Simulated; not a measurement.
**Ca8CO: single-point calculation**

- system: Ca8CO (slab, 10 atoms in the cell)
- method: DFT PBE, scalar-relativistic, plane waves, PAW, no spin polarisation

The structure derives from an entry of the Crystallography Open Database.

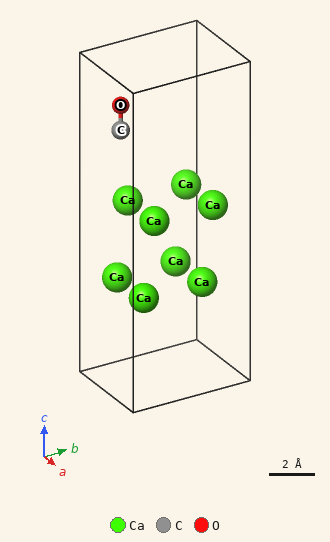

The input geometry (ball-and-stick view of the cell of the calculation, with the vacuum cut short, seen slightly off an axis).

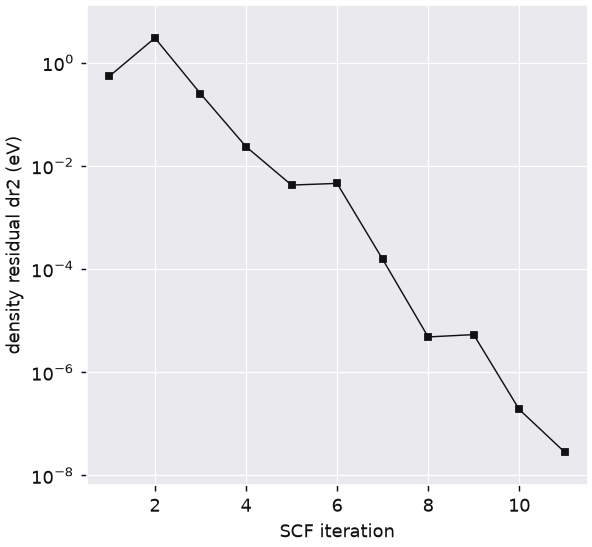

Convergence of the self-consistent field: density residual dr2 against the SCF iteration. The residual comes down, with one marked jump up, by a factor of about 6, at step 2.

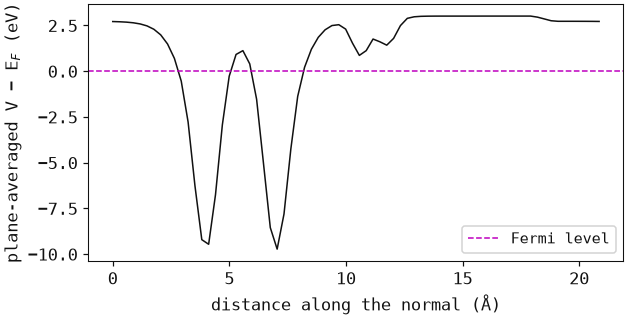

Plane average of the electrostatic potential energy of an electron across the cell, from the Fermi level. The vacuum level lies 3.01 eV above the Fermi level on the upper side and 2.73 eV on the lower.

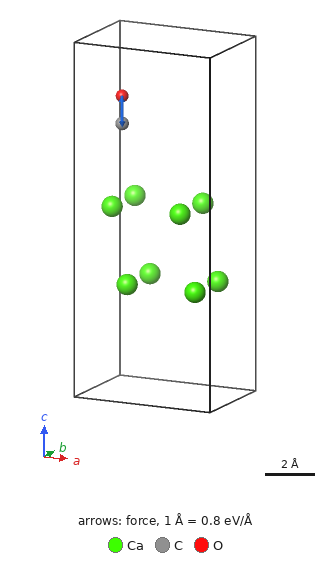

Forces on the atoms as blue arrows (ball-and-stick view of the cell of the calculation, with the vacuum cut short, seen slightly off an axis); the smallest are left out. The largest act on O10 (1.05 eV/Å); C9 (0.91 eV/Å). Atoms are counted from 1 in the order of the input and aren't labelled in the picture. The geometry is not a stationary point of this energy.

The input that produced these results follows, with the program's output.

Input file
```yaml
crystal:
  lattice:
    - [7.8132359319, 0.0, 0.0]
    - [-3.9066179659, 6.7664608028, 0.0]
    - [0.0, 0.0, 21.1477493937]
  atoms:
    - { symbol: Ca, position: [0.3333333333, 0.1666666667, 0.1891454228] }
    - { symbol: Ca, position: [0.3333333333, 0.6666666667, 0.1891454228] }
    - { symbol: Ca, position: [0.8333333333, 0.1666666667, 0.1891454228] }
    - { symbol: Ca, position: [0.8333333333, 0.6666666667, 0.1891454228] }
    - { symbol: Ca, position: [0.1666666667, 0.3333333333, 0.3308980669] }
    - { symbol: Ca, position: [0.1666666667, 0.8333333333, 0.3308980669] }
    - { symbol: Ca, position: [0.6666666667, 0.3333333333, 0.3308980669] }
    - { symbol: Ca, position: [0.6666666667, 0.8333333333, 0.3308980669] }
    - { symbol: C, position: [0.2777777778, 0.2222222222, 0.5025475381] }
    - { symbol: O, position: [0.2777777778, 0.2222222222, 0.5569268471] }
basis:
  ecutwfc: 420
kpoints:
  mp_grid: { grid: [6, 6, 1] }
hamiltonian:
  xc: pbe
scf:
  occupations: { method: gaussian, width: 0.1 }
output:
  forces: true
  eigenvalues: true
efield:
  axis: 3
  dipole_correction: true
  ramp_width: 0.04
```

Command:
```bash
dft run input.yaml --threads 4 --pin off --max-ram 12288MiB --backend cpu --events-out ev --progress --plain --runs-dir out
```

Log
```
Engine: dft, x86_64-unknown-linux-gnu
Pseudopotentials: kind: paw
Pseudopotential: Ca, paw, valence charge 10, recommended cutoff 420 eV (normal), Ca.paw
Pseudopotential: C, paw, valence charge 4, recommended cutoff 420 eV (normal), C.paw
Pseudopotential: O, paw, valence charge 6, recommended cutoff 420 eV (normal), O.paw
Functional definition: PBE
  parameter kappa = 0.804
  parameter beta = 0.06672455060314922
  exchange = pbe_x(kappa = kappa, mu = beta*pi^2/3)
  correlation = pbe_c(beta = beta)
Crystal: 10 atoms, lattice volume = 1118.038 Å³
Basis set: ecut = 420 eV, 21773 PW (Γ), exchange–correlation on 108×108×288 points (8 copies of the dense FFT grid, shifted against one another)
Bands: 55, of which v1, the nominal top of the filled ones, is band 45 counted from 1 (44 counted from 0)
Symmetry: 2 space group operations
Space group: Cm (ITA 8), of the structure as read, at distance tolerance 1.0e-4 Å
k-points: 13 of 36 (time reversal used)
Non-local potential: Ca, projectors of the file, l = 0: 3, l = 1: 2, l = 2: 2
Non-local potential: C, projectors of the file, l = 0: 2, l = 1: 2, l = 2: 1
Non-local potential: O, projectors of the file, l = 0: 2, l = 1: 2, l = 2: 1
PAW form: soft (Blöchl's): semilocal exchange-correlation on the pseudo side does not see the compensation charge
PAW one-centre angular grid: Ca, 110 points (default); XC on 64 Gauss nodes
PAW one-centre angular grid: C, 110 points (default); XC on 64 Gauss nodes
PAW one-centre angular grid: O, 110 points (default); XC on 64 Gauss nodes
Initial density: superposition of atomic densities (neutral atoms: chi_scale 0, normalization atom), corrected by the library's trained network
Initial wavefunctions: pseudopotential atomic-orbital guess
Functional: x = pbe(κ = 0.804, μ = 0.2195149727645171), c = pbe(β = 0.06672455060314922)
SCF iter   1: F=—  HF=-15348.723003 eV  |F-HF|=—  |Δ(HF+E_count)|=         —  Δρ=2.22e-3  dr2=5.46e-1  ethr=1.77e-3  p=-0.381 e·Å  D=-6.17e-2 V/Å  ΔV_dip=1.30 eV  dr2_dipole=2.58e-1  V_vac-E_F(+/−)=4.17/2.87 eV  ⟨swp⟩=16.2  Hψ=4875  notcnv=0
efield: sawtooth ramp at fractional position 0.8530 (placed from the atoms, in the widest stretch of the axis that holds none; the zero of the levels goes with the place), width 0.0400; the density the first Hamiltonian is built on has a dipole p = -0.381 e·Å; the dipole correction subtracts the counter field D = -6.17e-2 V/Å, which shifts the + side's vacuum level by +1.30 eV against the − side's; the planar-averaged density in the ramp window peaks in size at 2.6e-5 e/Å³
preconditioner: auto → LDOS  [metal: Δε(μ)=0.027 eV  Ē_g=3.369 eV  σ=0.100 eV  W_gap=0.15  n_scr=108 (ndim 8)  ℏωp=5.2 eV  f_vac=0.568  D(μ)=8.72/eV (n_scr^D=36)  β→1.0]
SCF iter   2: F=—  HF=-15348.711150 eV  |F-HF|=—  |Δ(HF+E_count)|=   1.19e-2  Δρ=5.97e-3  dr2=3.01e0  ethr=6.07e-4  p=0.014 e·Å  D=2.22e-3 V/Å  ΔV_dip=-0.05 eV  dr2_dipole=1.25e0  V_vac-E_F(+/−)=2.83/2.88 eV  ⟨swp⟩=5.3  Hψ=1348  notcnv=0  defer=16  recentre
SCF iter   3: F=—  HF=-15348.656390 eV  |F-HF|=—  |Δ(HF+E_count)|=   5.48e-2  Δρ=1.40e-3  dr2=2.51e-1  ethr=6.07e-4  p=-0.268 e·Å  D=-4.34e-2 V/Å  ΔV_dip=0.92 eV  dr2_dipole=1.04e-1  V_vac-E_F(+/−)=3.74/2.82 eV  ⟨swp⟩=5.1  Hψ=1294  notcnv=0
SCF iter   4: F=—  HF=-15348.604331 eV  |F-HF|=—  |Δ(HF+E_count)|=   5.21e-2  Δρ=1.01e-3  dr2=2.36e-2  ethr=2.79e-4  p=-0.118 e·Å  D=-1.92e-2 V/Å  ΔV_dip=0.41 eV  dr2_dipole=6.57e-3  V_vac-E_F(+/−)=3.16/2.75 eV  ⟨swp⟩=2.5  Hψ=999  notcnv=0  defer=1
SCF iter   5: F=—  HF=-15348.600157 eV  |F-HF|=—  |Δ(HF+E_count)|=   4.17e-3  Δρ=4.73e-4  dr2=4.24e-3  ethr=2.63e-5  p=-0.076 e·Å  D=-1.23e-2 V/Å  ΔV_dip=0.26 eV  dr2_dipole=1.12e-3  V_vac-E_F(+/−)=3.00/2.74 eV  ⟨swp⟩=2.3  Hψ=1280  notcnv=0  defer=1
SCF iter   6: F=—  HF=-15348.600321 eV  |F-HF|=—  |Δ(HF+E_count)|=   1.64e-4  Δρ=2.05e-4  dr2=4.57e-3  ethr=4.71e-6  p=-0.071 e·Å  D=-1.15e-2 V/Å  ΔV_dip=0.24 eV  dr2_dipole=2.28e-3  V_vac-E_F(+/−)=2.98/2.73 eV  ⟨swp⟩=2.2  Hψ=1325  notcnv=0  defer=3
SCF iter   7: F=—  HF=-15348.599964 eV  |F-HF|=—  |Δ(HF+E_count)|=   3.57e-4  Δρ=5.12e-5  dr2=1.55e-4  ethr=4.71e-6  p=-0.081 e·Å  D=-1.31e-2 V/Å  ΔV_dip=0.28 eV  dr2_dipole=5.37e-5  V_vac-E_F(+/−)=3.01/2.73 eV  ⟨swp⟩=1.9  Hψ=734  notcnv=0  defer=3
SCF iter   8: F=—  HF=-15348.599963 eV  |F-HF|=—  |Δ(HF+E_count)|=   1.17e-6  Δρ=1.30e-5  dr2=4.83e-6  ethr=1.72e-7  p=-0.083 e·Å  D=-1.34e-2 V/Å  ΔV_dip=0.28 eV  dr2_dipole=1.77e-6  V_vac-E_F(+/−)=3.01/2.73 eV  ⟨swp⟩=2.3  Hψ=853  notcnv=0  defer=3
SCF iter   9: F=—  HF=-15348.600387 eV  |F-HF|=—  |Δ(HF+E_count)|=   4.24e-4  Δρ=7.36e-6  dr2=5.36e-6  ethr=5.37e-9  p=-0.083 e·Å  D=-1.34e-2 V/Å  ΔV_dip=0.28 eV  dr2_dipole=2.61e-6  V_vac-E_F(+/−)=3.01/2.73 eV  ⟨swp⟩=2.9  Hψ=940  notcnv=0  defer=3
SCF iter  10: F=—  HF=-15348.600387 eV  |F-HF|=—  |Δ(HF+E_count)|=   3.76e-7  Δρ=1.76e-6  dr2=1.90e-7  ethr=5.37e-9  p=-0.083 e·Å  D=-1.35e-2 V/Å  ΔV_dip=0.28 eV  dr2_dipole=1.23e-8  V_vac-E_F(+/−)=3.01/2.73 eV  ⟨swp⟩=2.0  Hψ=852  notcnv=0  defer=3
SCF iter  11: F=-15348.600387 eV  HF=-15348.600387 eV  |F-HF|=1.22e-8  |Δ(HF+E_count)|=   1.69e-7  Δρ=9.67e-7  dr2=2.82e-8  ethr=1.11e-10  p=-0.083 e·Å  D=-1.35e-2 V/Å  ΔV_dip=0.28 eV  dr2_dipole=8.66e-10  V_vac-E_F(+/−)=3.01/2.73 eV  ⟨swp⟩=15.2  Hψ=3245  notcnv=0
WARN: efield: at this solve's end the planar-averaged density reaches 2.45e-5 e/Å³ inside the ramp window [0.8057, 0.9403] (bound 1e-5 e/Å³); the window's nearer edge stands 5.26 Å from this solve's nearest atom along the axis. Its work functions, free energy, forces, stress, dipole, levels and responses can be off, and this figure does not tell by how much. A short vacuum, a low `basis.ecutwfc` or `basis.ecutrho_ratio` and negative occupations (`scf.occupations.method`) can put density there. See the manual's quickstart, § The vacuum guard
SCF 1 converged in 11 iterations: F = -15348.600387 eV  dr2 = 2.82e-8
  greatest PAW one-centre occupation: 0.996 electrons in one spin orbital (limit 2), on the Ca atom at site 3 (counted from 0), in its partial waves of l = 0
SCF converged after 11 iterations
Free energy (F): -15348.600387 eV
Harris-Foulkes:  -15348.600387 eV  (|F-HF|=1.22e-8)
Internal energy: -15348.543057 eV  (E = F + TS)
E sigma→0 (E₀):  -15348.571722 eV
Entropy (-TS):   -0.057330 eV (-5.733 meV/atom)
Fermi energy:    -0.177339 eV
Dipole field:    D = -0.013460 V/Å  (p = -0.083162 e·Å, saw-weighted, corrected)
Work function:   Φ+ = 3.0131 eV   Φ− = 2.7283 eV
Levels:          The Fermi level and band energies are counted from a zero that moves with the ramp; work functions are not
Vacuum region:   at the solve's end the planar-averaged density reaches 2.45e-5 e/Å³ inside the ramp window [0.8057, 0.9403] (bound 1e-5 e/Å³)
--- Per-component energies (eV) ---
  E_band       = -1957.009709
  E_kinetic    = 2454.958993
  E_local      = -28105.160433  (includes V_loc(G=0)·N_el)
  E_nonlocal   = 587.576466
  E_hartree    = 12581.789450
  E_xc         = -1201.638307
  E_vxc        = -1498.590747  (∫ρ·V_xc dr)
  E_paw        = -7122.408671  (= ΣΔE_a)
  E_vpaw       = -557.247695  (= ΣTr[D̂ρ^β])
  E_aug_tail   = 0.002386  (compensation charges beyond the density's cutoff)
  E_efield     = 0.000560  (sawtooth field / dipole correction)
  E_vefield    = -2.110834  (∫n·V_field dr)
  E_ewald      = 5456.336499
  E_smearing   = -0.057330  (= −TS)
  E_closure    = 0.000000  (closes the sum)
  Σ components = -15348.600387   (vs F -15348.600387, Δ=0.00e0)
--- Forces (eV/Å), atoms counted from 1 ---
  atom   1  Ca    -0.00652281     0.00376594    -0.00216816
  atom   2  Ca    -0.00499810    -0.01286317     0.02540989
  atom   3  Ca     0.00864078     0.01076007     0.02540989
  atom   4  Ca     0.00016620    -0.00009596     0.02566443
  atom   5  Ca     0.02795241    -0.01613833     0.06562100
  atom   6  Ca     0.00221622    -0.00582948    -0.00107531
  atom   7  Ca     0.00615659     0.00099544    -0.00107531
  atom   8  Ca    -0.00722743     0.00417276     0.00284616
  atom   9  C     -0.04457687     0.02573647     0.90814435
  atom  10  O      0.01819873    -0.01050704    -1.04875704
  max |Σ_I F_I| component: 1.99e-5 eV/Å
--- Band table (eV; the first three rows and the last of 13) ---
  k-point 0: bands = ["-42.5583", "-42.5485", "-42.5481", "-42.5470", "-42.5425", "-42.5389", "-42.5322", "-42.5275", "-26.0875", "-23.6551", "-23.6218", "-23.6197", "-23.6156", "-23.5984", "-23.5953", "-23.5944", "-23.5584", "-23.5423", "-23.5398", "-23.5389", "-23.5328", "-23.5314", "-23.5286", "-23.4874", "-23.4860", "-23.4854", "-23.4614", "-23.4609", "-23.4604", "-23.4553", "-23.4526", "-23.4380", "-23.4376", "-11.2252", "-8.7488", "-8.7461", "-6.4019", "-3.8655", "-2.3746", "-1.0582", "-1.0555", "-1.0463", "-0.8704", "-0.8687", "-0.8641", "-0.1591", "0.0147", "0.0259", "0.0312", "0.1748", "0.2927", "0.3972", "0.4492", "0.4551", "0.4724"]
  k-point 1: bands = ["-42.5577", "-42.5490", "-42.5479", "-42.5470", "-42.5424", "-42.5392", "-42.5322", "-42.5275", "-26.0876", "-23.6530", "-23.6240", "-23.6189", "-23.6156", "-23.5964", "-23.5933", "-23.5896", "-23.5588", "-23.5407", "-23.5380", "-23.5358", "-23.5302", "-23.5273", "-23.5251", "-23.4897", "-23.4884", "-23.4845", "-23.4660", "-23.4647", "-23.4596", "-23.4591", "-23.4562", "-23.4446", "-23.4389", "-11.2252", "-8.7489", "-8.7462", "-6.4012", "-3.7616", "-2.2735", "-1.6476", "-1.2445", "-1.2372", "-0.6162", "-0.6070", "-0.5585", "-0.1426", "-0.0639", "-0.0194", "0.0073", "0.2191", "0.3125", "0.4315", "0.4653", "0.4716", "0.4981"]
  k-point 2: bands = ["-42.5561", "-42.5504", "-42.5477", "-42.5469", "-42.5421", "-42.5399", "-42.5324", "-42.5276", "-26.0876", "-23.6476", "-23.6296", "-23.6178", "-23.6151", "-23.5924", "-23.5888", "-23.5793", "-23.5609", "-23.5370", "-23.5354", "-23.5248", "-23.5223", "-23.5193", "-23.5118", "-23.4953", "-23.4941", "-23.4801", "-23.4795", "-23.4752", "-23.4710", "-23.4624", "-23.4618", "-23.4560", "-23.4420", "-11.2252", "-8.7490", "-8.7464", "-6.3997", "-3.4566", "-2.3476", "-1.9784", "-1.4065", "-1.3972", "-0.9682", "-0.3031", "-0.2679", "-0.0836", "-0.0385", "-0.0104", "0.1338", "0.2775", "0.3597", "0.4189", "0.4727", "0.5323", "0.5865"]
  k-point 12: bands = ["-42.5546", "-42.5514", "-42.5481", "-42.5469", "-42.5425", "-42.5389", "-42.5330", "-42.5276", "-26.0876", "-23.6411", "-23.6368", "-23.6199", "-23.6101", "-23.5909", "-23.5886", "-23.5703", "-23.5650", "-23.5349", "-23.5309", "-23.5201", "-23.5175", "-23.5056", "-23.5038", "-23.4972", "-23.4938", "-23.4900", "-23.4888", "-23.4828", "-23.4740", "-23.4734", "-23.4686", "-23.4491", "-23.4470", "-11.2252", "-8.7494", "-8.7461", "-6.3990", "-2.9823", "-2.9624", "-1.5535", "-1.4932", "-1.4615", "-1.4439", "-0.2117", "-0.1444", "-0.0488", "0.0859", "0.0920", "0.1615", "0.2149", "0.2863", "0.4234", "0.4446", "0.5907", "0.7102"]
```

Key numbers

| quantity | value |
| --- | --- |
| outcome | converged |
| electrons treated | 90 |
| free energy | −15348.6004 eV |
| work function, top face | 3.01 eV |
| work function, bottom face | 2.73 eV |
| Fermi energy | −0.177 eV |
| gap on the k-point mesh | none (metallic) |
| work function (upper face) | 3.01 eV |
| largest force (length of the vector) | 1.049 eV/Å |
| hardware | 4 threads of AMD EPYC (Zen 4), 24 GiB of memory available, shared host |
| wall time | 12 s (CPU time 44 s) |
| peak memory | 1.9 GiB |

Warnings of the run: the density in the vacuum is higher than it should be, so vacuum levels may be off.
